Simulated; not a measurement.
**C₂H₆Ge: single points with varied inputs**

Aim: run C₂H₆Ge under a spread of inputs, and see what each costs and gives.

Program: an electronic-structure code, Gaussian basis. Level of theory: the settings change from run to run. These are calculated values, not measurements.

### Step 1. The relaxed structure

An earlier PBE0-D4 in a triple-zeta def2 set relaxation fixed the geometry.

SMILES `C[CH2][GeH]`, 9 atoms, charge 0, spin multiplicity 1.

Atoms are counted from 1 here; the program's logs count them from 0.

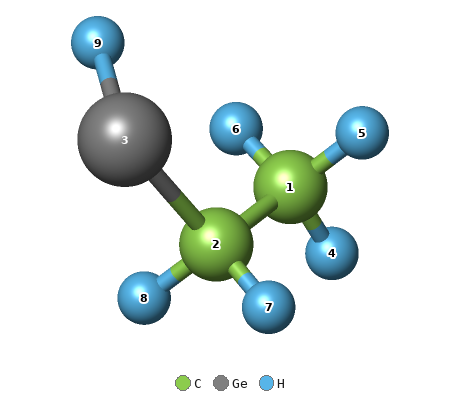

The structure; carbon green, germanium grey, hydrogen blue; atoms are numbered from 1 in the order of the file.

### Step 2. wB97X/def2-TZVPD

Options: density fitting with cc-pVTZ-jkfit.

Contents of in.yaml:

```yaml
crystal:
  periodic: [false, false, false]
  atoms:
    - {symbol: C, position_ang: [-0.575593, 0.537299, -0.536793]}
    - {symbol: C, position_ang: [0.356541, -0.618659, -0.205112]}
    - {symbol: Ge, position_ang: [1.552870, -0.456457, 1.380592]}
    - {symbol: H, position_ang: [-1.226547, 0.306864, -1.386269]}
    - {symbol: H, position_ang: [-0.016741, 1.439879, -0.798408]}
    - {symbol: H, position_ang: [-1.210177, 0.786818, 0.316344]}
    - {symbol: H, position_ang: [0.953955, -0.917314, -1.071947]}
    - {symbol: H, position_ang: [-0.230692, -1.515131, 0.061936]}
    - {symbol: H, position_ang: [0.484884, 0.390399, 2.222557]}
basis:
  gaussian: {orbitals: def2-TZVPD, fitting: {mean_field: cc-pVTZ-jkfit}}
hamiltonian: {xc: {name: wB97X}}
output: {forces: true}
```

Launch:

```
$ dft run in.yaml --threads 4 --pin off --events-out ev --progress --plain --max-ram 10444MiB
```

The program printed (excerpt; [...] marks lines left out):

```text
Functional definition: wB97X
  name "wB97X"
  cite "Chai & Head-Gordon, J. Chem. Phys. 128, 084106 (2008) doi:10.1063/1.2834918"
  cite "Becke, J. Chem. Phys. 107, 8554 (1997) doi:10.1063/1.475007"
[...]
  # The coefficients of nought are those of the uniform gas.
[...]
      + exact_x_lr(omega)
[...]
      + integral(e_c_pw_opposite_spin*poly(b97_u_opposite, 1, cos1, cos2, cos3, cos4))
545 factors; integrals over basis functions are off by at most 3.0e-1 eV
545 factors; integrals over basis functions are off by at most 2.6e-4 eV
[...]
mean field -58690.30955172 eV, -2156.8290943051 hartree, gradient 6.3e-5 eV, S^2 0.000000; 0 other end points of the search recorded, 0 dependent functions left out
[...]
reference -58690.30951696 eV, -2156.8290930275 hartree; 25, 25 occupied and 157, 157 virtual orbitals, 545 factors
Total energy: -58690.30951696 eV, -2156.8290930275 hartree
Atom 0 at    -0.575593     0.537299    -0.536793 Å, force    -0.077946     0.095338    -0.049928 eV/Å
Atom 1 at     0.356541    -0.618659    -0.205112 Å, force     0.149025    -0.144015     0.094781 eV/Å
Atom 2 at     1.552870    -0.456457     1.380592 Å, force    -0.149168     0.053919    -0.039320 eV/Å
Atom 3 at    -1.226547     0.306864    -1.386269 Å, force     0.028645     0.004727     0.040323 eV/Å
Atom 4 at    -0.016741     1.439879    -0.798408 Å, force    -0.013135    -0.020855     0.007765 eV/Å
Atom 5 at    -1.210177     0.786818     0.316344 Å, force     0.010004    -0.007236    -0.017648 eV/Å
Atom 6 at     0.953955    -0.917314    -1.071947 Å, force    -0.036029     0.018870     0.017116 eV/Å
Atom 7 at    -0.230692    -1.515131     0.061936 Å, force     0.015771     0.040690    -0.023662 eV/Å
Atom 8 at     0.484884     0.390399     2.222557 Å, force     0.072832    -0.041438    -0.029428 eV/Å
Dipole moment:    -0.105495    -0.017092    -0.156266 e Å
```

Wall time 1.7 s (4 threads of AMD EPYC 9R45, shared host); peak memory 0.47 GiB.

Largest force 0.228 eV/Å, dipole 0.91 D.

### Step 3. CAM-B3LYP/6-31G

This run has atoms shaken by 0.15 Å, D4 dispersion, high accuracy.

Contents of in.yaml:

```yaml
crystal:
  periodic: [false, false, false]
  atoms:
    - {symbol: C, position_ang: [-0.557424, 0.766152, -0.588138]}
    - {symbol: C, position_ang: [0.225165, -0.470505, -0.352019]}
    - {symbol: Ge, position_ang: [1.655570, -0.602385, 1.440861]}
    - {symbol: H, position_ang: [-1.660735, 0.436098, -1.289531]}
    - {symbol: H, position_ang: [-0.158023, 1.503936, -0.519482]}
    - {symbol: H, position_ang: [-1.190439, 0.835929, 0.473706]}
    - {symbol: H, position_ang: [1.149363, -0.761063, -0.996442]}
    - {symbol: H, position_ang: [-0.326378, -1.311799, 0.035652]}
    - {symbol: H, position_ang: [0.421506, 0.112275, 2.148706]}
basis:
  gaussian: {orbitals: 6-31G}
hamiltonian: {xc: {name: CAM-B3LYP}, dispersion: d4}
accuracy: high
```

The command is unchanged.

The program printed (excerpt; [...] marks lines left out):

```text
Functional definition: CAM-B3LYP
  name "CAM-B3LYP"
  cite "Yanai, Tew & Handy, Chem. Phys. Lett. 393, 51 (2004) doi:10.1016/j.cplett.2004.06.011"
  cite "Iikura, Tsuneda, Yanai & Hirao, J. Chem. Phys. 115, 3540 (2001) doi:10.1063/1.1383587"
  cite "Becke, Phys. Rev. A 38, 3098 (1988) doi:10.1103/PhysRevA.38.3098"
  cite "Lee, Yang & Parr, Phys. Rev. B 37, 785 (1988) doi:10.1103/PhysRevB.37.785"
  cite "Vosko, Wilk & Nusair, Can. J. Phys. 58, 1200 (1980) doi:10.1139/p80-159"
[...]
  # Exact exchange under (alpha + beta erf(omega r))/r, Becke's under what is left of 1/r.
[...]
1308 factors; integrals over basis functions are off by at most 4.7e-9 eV
346 factors; integrals over basis functions are off by at most 5.3e-9 eV
[...]
mean field -58676.27058338 eV, -2156.3131717345 hartree, gradient 9.8e-8 eV, S^2 0.000000; 0 other end points of the search recorded, 0 dependent functions left out
reference -58676.27060133 eV, -2156.3131723943 hartree; 25, 25 occupied and 34, 34 virtual orbitals, 1308 factors
Total energy: -58676.40471096 eV, -2156.3181008323 hartree
```

It took 0.85 s on 4 threads of AMD EPYC 9R45, shared host.

### Step 4. PBE0/def2-TZVPP

Set apart from the defaults: charge +1, multiplicity 2, restricted open-shell orbitals, coordinates scaled by 1.12, finite nuclei, high accuracy, the search for lower states set to light.

Contents of in.yaml:

```yaml
crystal:
  periodic: [false, false, false]
  atoms:
    - {symbol: C, position_ang: [-0.644664, 0.601775, -0.601208]}
    - {symbol: C, position_ang: [0.399326, -0.692898, -0.229726]}
    - {symbol: Ge, position_ang: [1.739214, -0.511232, 1.546263]}
    - {symbol: H, position_ang: [-1.373733, 0.343688, -1.552621]}
    - {symbol: H, position_ang: [-0.018750, 1.612664, -0.894217]}
    - {symbol: H, position_ang: [-1.355398, 0.881236, 0.354305]}
    - {symbol: H, position_ang: [1.068430, -1.027391, -1.200580]}
    - {symbol: H, position_ang: [-0.258375, -1.696947, 0.069369]}
    - {symbol: H, position_ang: [0.543070, 0.437247, 2.489264]}
basis:
  gaussian: {orbitals: def2-TZVPP, nuclear_model: gaussian}
total_charge: 1
magnetization: {spin_polarized: false, initial_magnetization: 1}
hamiltonian: {xc: {name: PBE0}}
accuracy: high
scf: {lower_state_search: light}
output: {forces: true}
```

Same command.

The program printed (excerpt; [...] marks lines left out):

```text
Functional definition: PBE0
  name "PBE0"
  cite "Adamo & Barone, J. Chem. Phys. 110, 6158 (1999) doi:10.1063/1.478522"
  cite "Perdew, Burke & Ernzerhof, Phys. Rev. Lett. 77, 3865 (1996) doi:10.1103/PhysRevLett.77.3865"
  parent pbe
[...]
3394 factors; integrals over basis functions are off by at most 7.7e-9 eV
[...]
mean field -58668.94625659 eV, -2156.0440076896 hartree, gradient 7.5e-8 eV, S^2 0.750000; 3 other end points of the search recorded, 0 dependent functions left out
[...]
reference -58668.94625944 eV, -2156.0440077944 hartree; 25, 24 occupied and 169, 170 virtual orbitals, 3394 factors
Total energy: -58668.94625944 eV, -2156.0440077944 hartree
Atom 0 at    -0.644664     0.601775    -0.601208 Å, force     0.413772     1.026064     0.980797 eV/Å
Atom 1 at     0.399326    -0.692898    -0.229726 Å, force    -1.339564    -1.384925    -2.798462 eV/Å
Atom 2 at     1.739214    -0.511232     1.546263 Å, force    -3.310253     1.367315    -0.500782 eV/Å
Atom 3 at    -1.373733     0.343688    -1.552621 Å, force     2.033509     0.147967     2.370971 eV/Å
Atom 4 at    -0.018750     1.612664    -0.894217 Å, force    -1.546559    -2.739670     0.707628 eV/Å
Atom 5 at    -1.355398     0.881236     0.354305 Å, force     1.836115    -0.850627    -2.472791 eV/Å
Atom 6 at     1.068430    -1.027391    -1.200580 Å, force    -1.554831     0.987174     2.619269 eV/Å
Atom 7 at    -0.258375    -1.696947     0.069369 Å, force     1.776998     2.484731    -0.310526 eV/Å
Atom 8 at     0.543070     0.437247     2.489264 Å, force     1.690812    -1.038029    -0.596105 eV/Å
Dipole moment:     0.025270    -0.089418    -0.060082 e Å
```

Run time: 7.5 s. Hardware: 4 threads of AMD EPYC 9R45, shared host; peak memory 1.2 GiB.

Largest force 3.616 eV/Å.

### Step 5. RPBE/cc-pVTZ-DK

Set apart from the defaults: coordinates scaled by 0.92, density fitting with cc-pVTZ-jkfit, D3(BJ) dispersion, high accuracy.

Contents of in.yaml:

```yaml
crystal:
  periodic: [false, false, false]
  atoms:
    - {symbol: C, position_ang: [-0.529546, 0.494316, -0.493850]}
    - {symbol: C, position_ang: [0.328018, -0.569166, -0.188703]}
    - {symbol: Ge, position_ang: [1.428640, -0.419940, 1.270145]}
    - {symbol: H, position_ang: [-1.128423, 0.282315, -1.275367]}
    - {symbol: H, position_ang: [-0.015402, 1.324688, -0.734535]}
    - {symbol: H, position_ang: [-1.113363, 0.723873, 0.291036]}
    - {symbol: H, position_ang: [0.877639, -0.843929, -0.986191]}
    - {symbol: H, position_ang: [-0.212237, -1.393921, 0.056981]}
    - {symbol: H, position_ang: [0.446094, 0.359167, 2.044752]}
basis:
  gaussian: {orbitals: cc-pVTZ-DK, fitting: {mean_field: cc-pVTZ-jkfit}}
hamiltonian: {xc: {name: RPBE}, dispersion: d3bj}
accuracy: high
output: {forces: true}
```

Launched as before.

The program printed (excerpt; [...] marks lines left out):

```text
Functional definition: RPBE
  name "RPBE"
  cite "Hammer, Hansen & Nørskov, Phys. Rev. B 59, 7413 (1999) doi:10.1103/PhysRevB.59.7413"
  cite "Perdew, Burke & Ernzerhof, Phys. Rev. Lett. 77, 3865 (1996) doi:10.1103/PhysRevLett.77.3865"
[...]
545 factors; integrals over basis functions are off by at most 6.9e-1 eV
[...]
mean field -59281.04227077 eV, -2178.5381213171 hartree, gradient 3.8e-8 eV, S^2 0.000000; 0 other end points of the search recorded, 0 dependent functions left out
[...]
reference -59281.04227406 eV, -2178.5381214380 hartree; 25, 25 occupied and 162, 162 virtual orbitals, 545 factors
Total energy: -59282.09077508 eV, -2178.5766531399 hartree
Relativity: scalar
Atom 0 at    -0.529546     0.494316    -0.493850 Å, force    -0.492073     0.519914    -0.209195 eV/Å
Atom 1 at     0.328018    -0.569166    -0.188703 Å, force     1.014484    -0.052034     0.449505 eV/Å
Atom 2 at     1.428640    -0.419940     1.270145 Å, force     3.607175    -0.960798     1.546024 eV/Å
Atom 3 at    -1.128423     0.282315    -1.275367 Å, force    -2.421975    -0.705196    -3.089493 eV/Å
Atom 4 at    -0.015402     1.324688    -0.734535 Å, force     1.922461     3.344695    -0.948527 eV/Å
Atom 5 at    -1.113363     0.723873     0.291036 Å, force    -2.359224     1.015830     3.046612 eV/Å
Atom 6 at     0.877639    -0.843929    -0.986191 Å, force     2.162048    -1.202462    -3.053629 eV/Å
Atom 7 at    -0.212237    -1.393921     0.056981 Å, force    -1.914492    -3.189526     0.951021 eV/Å
Atom 8 at     0.446094     0.359167     2.044752 Å, force    -1.518405     1.229577     1.307681 eV/Å
Dipole moment:    -0.218992    -0.002860    -0.227681 e Å
```

Run time: 1.4 s. Hardware: 4 threads of AMD EPYC 9R45, shared host; peak memory 0.27 GiB.

Largest force 4.040 eV/Å, dipole 1.52 D.

### Step 6. CCSD/def2-mTZVP

Options: charge -1, multiplicity 2, correlated electrons set to outside_noble_gas, 4 DIIS vectors.

Contents of in.yaml:

```yaml
crystal:
  periodic: [false, false, false]
  atoms:
    - {symbol: C, position_ang: [-0.575593, 0.537299, -0.536793]}
    - {symbol: C, position_ang: [0.356541, -0.618659, -0.205112]}
    - {symbol: Ge, position_ang: [1.552870, -0.456457, 1.380592]}
    - {symbol: H, position_ang: [-1.226547, 0.306864, -1.386269]}
    - {symbol: H, position_ang: [-0.016741, 1.439879, -0.798408]}
    - {symbol: H, position_ang: [-1.210177, 0.786818, 0.316344]}
    - {symbol: H, position_ang: [0.953955, -0.917314, -1.071947]}
    - {symbol: H, position_ang: [-0.230692, -1.515131, 0.061936]}
    - {symbol: H, position_ang: [0.484884, 0.390399, 2.222557]}
basis:
  gaussian: {orbitals: def2-mTZVP}
total_charge: -1
magnetization: {spin_polarized: true, initial_magnetization: 1}
hamiltonian: {xc: {name: HF}}
correlation: {method: ccsd, electrons: outside_noble_gas, diis_vectors: 4}
```

Launched as before.

The program printed (excerpt; [...] marks lines left out):

```text
Functional definition: HF
  name "HF"
  cite "Fock, Z. Phys. 61, 126 (1930) doi:10.1007/BF01340294"
  parent pbe
[...]
909 factors; integrals over basis functions are off by at most 9.9e-4 eV
[...]
mean field -58628.61427644 eV, -2154.5618347571 hartree, gradient 1.8e-6 eV, S^2 0.764731; 4 other end points of the search recorded, 0 dependent functions left out
determinant -58628.61427644 eV, -2154.5618347571 hartree, with singles and doubles -58639.47966884 eV, -2154.9611305631 hartree
determinant -58625.86310751 eV, -2154.4607311637 hartree, with singles and doubles -58636.85562887 eV, -2154.8646988727 hartree
16 core orbitals not correlated: weight in the atoms' cores, before any rotation towards them, 0.999 or more for the frozen orbitals, at most 0.000 for the correlated occupied ones
reference -58628.61427644 eV, -2154.5618347571 hartree; 10, 9 occupied and 66, 67 virtual orbitals, 909 factors
second order -9.67768146 eV of doubles, -0.00000000 eV of singles
cycle   1  -10.83356134 eV  change   -2.5e-1 eV  update   2.5e-2
[...]
cycle   9  -10.85918885 eV  change   -9.5e-6 eV  update   1.9e-5
Total energy: -58639.47346529 eV, -2154.9609025867 hartree
```

It took 3.4 s on 4 threads of AMD EPYC 9R45, shared host; peak memory 0.51 GiB.

⟨S²⟩ 0.765, T1 0.013.

(Continued in part 2 of 2.)
